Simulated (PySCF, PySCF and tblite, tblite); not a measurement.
# C₅H₉NO: conformers and averaged spectra, part 2 of 2

PySCF and tblite. Atoms count from 0. Earlier steps stand in the parts before.

## 6. Couplings, conformer 2: B3LYP/6-31G*+pcJ-1

What the job is given:

```
{"job": {"xc": "B3LYP", "basis": {"default": "6-31G*", "H": "pcJ-1"}, "nuclei": ["H", "F", "P", "Si", "B"], "kind": "j"}, "charge": 0, "multiplicity": 1}
C      2.117998    -0.648220     1.169152
C      1.774036     0.360126     0.386521
C      0.423079     0.994457     0.382749
O      0.300708     2.156719     0.729486
N     -0.632738     0.236245     0.004774
C     -1.961912     0.798516     0.062121
C     -0.555289    -1.103242    -0.516810
H      1.400579    -1.152873     1.795793
H      3.133670    -1.003890     1.226106
H      2.512805     0.892872    -0.196928
H     -1.886524     1.804299     0.470550
H     -2.402684     0.844669    -0.936746
H     -2.601449     0.188796     0.704339
H      0.477562    -1.377020    -0.715358
H     -0.984372    -1.819650     0.190637
H     -1.123069    -1.162861    -1.449303
```

Standard output:

```text
coarse grid: 13160 points
cycle   1  E = -325.7954620367  dE =  1.005e+00  |g| = 9.011e-01  |ddm| = 3.527e+00
cycle   2  E = -324.9066790646  dE =  8.888e-01  |g| = 2.202e+00  |ddm| = 2.977e+00
cycle   3  E = -325.9471154626  dE = -1.040e+00  |g| = 2.831e-01  |ddm| = 2.460e+00
cycle   4  E = -325.9653374931  dE = -1.822e-02  |g| = 1.139e-01  |ddm| = 3.666e-01
cycle   5  E = -325.9678342211  dE = -2.497e-03  |g| = 4.948e-02  |ddm| = 1.139e-01
cycle   6  E = -325.9684065474  dE = -5.723e-04  |g| = 9.413e-03  |ddm| = 4.662e-02
cycle   7  E = -325.9684261704  dE = -1.962e-05  |g| = 3.908e-03  |ddm| = 9.917e-03
cycle   8  E = -325.9684296153  dE = -3.445e-06  |g| = 8.741e-04  |ddm| = 3.314e-03
final grid: 126592 points
cycle   9  E = -325.9116793647  dE = -3.954e-05  |g| = 7.442e-03  |ddm| = 2.642e-02
cycle  10  E = -325.9116621425  dE =  1.722e-05  |g| = 1.153e-02  |ddm| = 1.567e-02
cycle  11  E = -325.9116913709  dE = -2.923e-05  |g| = 3.342e-03  |ddm| = 1.180e-02
cycle  12  E = -325.9116936735  dE = -2.303e-06  |g| = 2.146e-04  |ddm| = 2.870e-03
cycle  13  E = -325.9116936772  dE = -3.700e-09  |g| = 1.766e-04  |ddm| = 3.455e-04
cycle  14  E = -325.9116936850  dE = -7.762e-09  |g| = 3.947e-05  |ddm| = 1.756e-04
cycle  15  E = -325.9116936853  dE = -3.596e-10  |g| = 1.096e-05  |ddm| = 4.043e-05
converged SCF energy = -325.9116936853

Indirect spin-spin couplings (Hz)
  i      j    bonds     total        FC       PSO       DSO        SD
  7 H    8 H    2     -0.069     0.622     2.710    -3.400         -
  7 H    9 H    3     18.325    19.878     1.664    -3.217         -
  7 H   10 H    6     -0.238    -0.042     0.368    -0.564         -
  7 H   11 H    6     -0.310    -0.022     0.656    -0.945         -
  7 H   13 H    6      0.755     0.396    -0.776     1.135         -
  7 H   14 H    6      0.464     0.073    -0.886     1.277         -
  8 H    9 H    3     13.324    13.811     0.172    -0.659         -
  8 H   10 H    6     -0.409    -0.036     0.742    -1.115         -
  8 H   11 H    6     -0.336     0.017     0.746    -1.098         -
  8 H   12 H    6     -0.299     0.015     0.627    -0.941         -
  8 H   13 H    6      0.160     0.213     0.001    -0.054         -
  8 H   14 H    6     -0.214     0.034     0.508    -0.756         -
  8 H   15 H    6     -0.436    -0.081     0.785    -1.139         -
  9 H   10 H    5     -0.266     0.097     0.782    -1.146         -
  9 H   11 H    5      0.786     1.098     0.674    -0.986         -
  9 H   12 H    5     -0.309     0.141     0.985    -1.435         -
  9 H   14 H    5     -0.276     0.190     0.991    -1.458         -
 10 H   11 H    2    -14.374   -13.884     1.846    -2.336         -
 10 H   12 H    2    -14.342   -13.840     1.864    -2.367         -
 10 H   13 H    4      2.822     3.415     1.380    -1.974         -
 10 H   14 H    4     -0.677    -0.155     1.148    -1.670         -
 11 H   12 H    2    -11.697   -11.240     1.993    -2.450         -
 11 H   13 H    4     -0.326     0.151     1.021    -1.498         -
 11 H   14 H    4     -0.226     0.073     0.673    -0.973         -
 12 H   13 H    4     -0.649    -0.093     1.212    -1.768         -
 12 H   14 H    4     -0.193    -0.491    -0.742     1.040         -
 12 H   15 H    4      0.332     0.444     0.256    -0.368         -
 13 H   14 H    2    -13.780   -13.326     1.804    -2.258         -
 13 H   15 H    2    -14.721   -14.243     1.809    -2.288         -
 14 H   15 H    2    -12.034   -11.601     1.906    -2.339         -
```

Wall time 19 s (1 thread of Arm Neoverse V2, shared host); peak memory 0.91 GiB.

Key values: HOMO -6.48 eV, LUMO -0.32 eV; dipole 3.56 D.

## 7. Averages: properties at PBE0/pcSseg-1 in chloroform

What the job is given:

```
{"job": {"study": "conf", "smiles": "C=CC(=O)N(C)C", "search": {"seed": 1851, "n_embed": 90, "ff_keep": 18, "window": 3.0, "nmax": 10, "temps": [220, 260, 298.15, 340, 380], "t_ref": 298.15, "order": 0.001}, "level": {"nmr": {"xc": "PBE0", "basis": "pcSseg-1", "solvent": "chloroform"}, "j": {"xc": "B3LYP", "basis": {"default": "6-31G*", "H": "pcJ-1"}, "nuclei": ["H", "F", "P", "Si", "B"]}}, "kind": "conf"}, "charge": 0, "multiplicity": 1}
C      2.734578     0.242798     0.350684
C      1.606938    -0.301795    -0.077602
C      0.292660     0.168387     0.438278
O      0.176330     0.648719     1.553248
N     -0.770894     0.017072    -0.392958
C     -0.681618    -0.455195    -1.753586
C     -2.094342     0.332670     0.090831
H      2.709643     1.062052     1.050220
H      3.702714    -0.099160     0.025374
H      1.608886    -1.134935    -0.764945
H      0.221230    -0.083386    -2.236385
H     -0.690655    -1.549501    -1.802960
H     -1.541661    -0.082431    -2.309224
H     -2.003453     0.653437     1.126831
H     -2.539338     1.138307    -0.497955
H     -2.738616    -0.548095     0.036631
```

Standard output:

```text
conformer  sym    E(xTB)   E(DFT)   G(298.15 K)  weight  dipole/D
    1     C1      0.000    0.000    0.000   0.9264    4.721
    2     C1      0.303    1.442    1.500   0.0736    4.891

mean shielding (ppm) by class
class atoms           220 K      260 K   298.15 K      340 K      380 K
  0 C  0             50.318     50.447     50.584     50.739     50.886
  1 C  1             48.453     48.397     48.338      48.27     48.207
  2 C  2             16.583     16.536     16.486      16.43     16.377
  3 O  3            -30.282     -30.59    -30.916    -31.285    -31.635
  4 N  4            145.175    145.042    144.901    144.742    144.591
  5 C  5,6          150.678    150.669     150.66    150.649    150.639
  6 H  7              25.07     25.089      25.11     25.132     25.154
  7 H  8             25.508      25.51     25.513     25.515     25.518
  8 H  9             24.866     24.874     24.882     24.892       24.9
  9 H  10,11,12      28.505     28.504     28.503     28.502     28.501
```

Run time: 73 s. Hardware: 1 thread of Arm Neoverse V2, shared host. This counts the runs that the step sums up.

The search (ETKDG and KDG, MMFF94s, GFN2-xTB) embedded 90 structures, kept 2 distinct ones after the force field and 2 after xTB; 2 were carried on (window 3.0 kcal/mol at the search's own energies). Energies: PBE0/pcSseg-1 in chloroform with D3(BJ).

The conformers at 298 K:

```
no.  group  mirror pair  ΔE xTB  ΔE DFT    ΔG  weight (%)  μ (D)  C0–C1–C2–O3 (°)  O3–C2–N4–C5 (°)     A, B, C (GHz)
  1     C1          yes    0.00    0.00  0.00        92.6   4.72              -28              175  4.70, 2.04, 1.47
  2     C1          yes    0.30    1.44  1.50         7.4   4.89              115               -3  3.90, 2.36, 1.60
```

Energies in kcal/mol. ΔG holds xTB vibrations and rotation, symmetry numbers and mirror pairs.

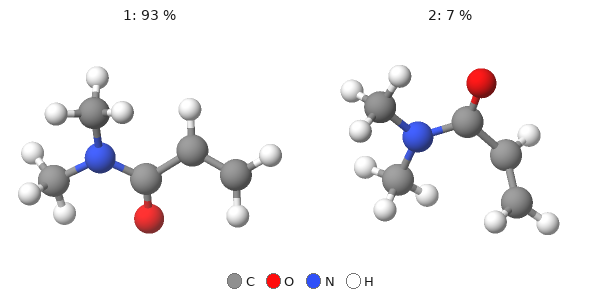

The conformers with their weights.

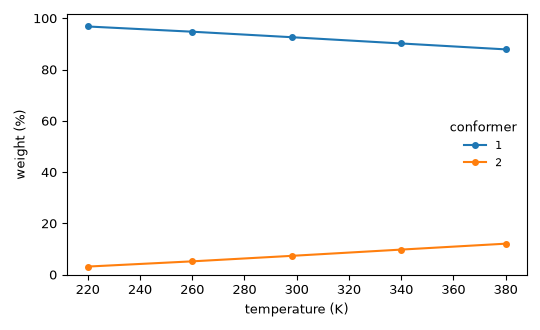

Weights against temperature.

Other ways of weighting, at the same temperature:

```
                      scheme    1   2  mean μ (D)
             DFT free energy   93   7        4.73
DFT energy, symmetry counted   92   8        4.74
            DFT energy alone   92   8        4.74
xTB energy, symmetry counted   63  37        4.79
             xTB free energy   65  35        4.78
       lowest conformer only  100   0        4.72
               equal weights   50  50        4.81
```

Shifts against references run at the same level ($^{1}$H TMS 31.70, $^{13}$C TMS 187.6, $^{17}$O H2O 342.2, $^{15}$N NH3 269.8 ppm of shielding), by class of atoms, at 298 K:

```
                   atoms                                environment  no. 1  no. 2  average  measured
                      C2                      amide carbonyl carbon  170.9  173.2    171.1         –
                      C1                 α carbon of a C=C–C=O unit  139.1  141.8    139.3         –
                      C0                 β carbon of a C=C–C=O unit  137.5  131.1    137.0         –
                  C5, C6                  methyl carbon bonded to N   36.9   37.3     36.9         –
                      H9  hydrogen on an α carbon of a C=C–C=O unit   6.84   6.46     6.82      6.64
                      H7   hydrogen on a β carbon of a C=C–C=O unit   6.66   5.72     6.59      6.12
                      H8   hydrogen on a β carbon of a C=C–C=O unit   6.19   6.09     6.18      5.55
H10, H11, H12 and 3 more    hydrogen on a methyl carbon bonded to N   3.19   3.23     3.20         –
                      O3                 amide-type carbonyl oxygen  372.0  387.2    373.1         –
                      N4                        amide-type nitrogen  124.5  131.0    124.9         –
```

Measured: solution, not stated per compound (mostly CDCl3 or CCl4); Pretsch, Buehlmann, Badertscher, Structure Determination of Organic Compounds, 4th ed. (2009).

Couplings (Hz, B3LYP/6-31G*+pcJ-1; one pair named for each class), from conformers that hold 100 % of the weight:

```
   pair  bonds  no. 1  no. 2  average
H10–H11      2  -13.5  -13.5    -13.5
  H7–H8      2    0.6   -0.1      0.6
  H7–H9      3   16.7   18.3     16.8
  H8–H9      3   11.7   13.3     11.8
```

Effective distances for nuclear Overhauser effects, ⟨r⁻⁶⟩^(−1/6) over all pairs of two classes (Å): H7···H8 1.84; H8···H9 2.46; H9···H10 2.87; H7···H9 3.06; H7···H10 4.50.

## 8. Results

The summary covers parts 1 to 2.

| quantity | value |
| --- | --- |
| conformers | 2; the first in weight is no. 1 (C1), 93 % at 298 K |
| root-mean-square dipole | 4.73 D |
| averaged $^{13}$C shifts (PBE0/pcSseg-1 in chloroform) | 171.1, 139.3, 137.0, 36.9 ppm |
| averaged $^{1}$H shifts (PBE0/pcSseg-1 in chloroform) | 6.82, 6.59, 6.18, 3.20 ppm |

**Reading.** At 298 K conformer 1 holds 93 % of the ensemble (97 % at 220 K, 88 % at 380 K). Among conformers over 5 %, H7 differs by 0.94 ppm, while the average moves by 0.08 ppm from 220 to 380 K. Against 3 measured $^{1}$H shifts the average misses by 0.43 ppm, the leading conformer alone by 0.46 ppm. Vibration is missing from the shifts, so part of that gap is not the functional's. Where an open-chain amide-type bond turns slowly on the NMR time scale, such averages don't hold.
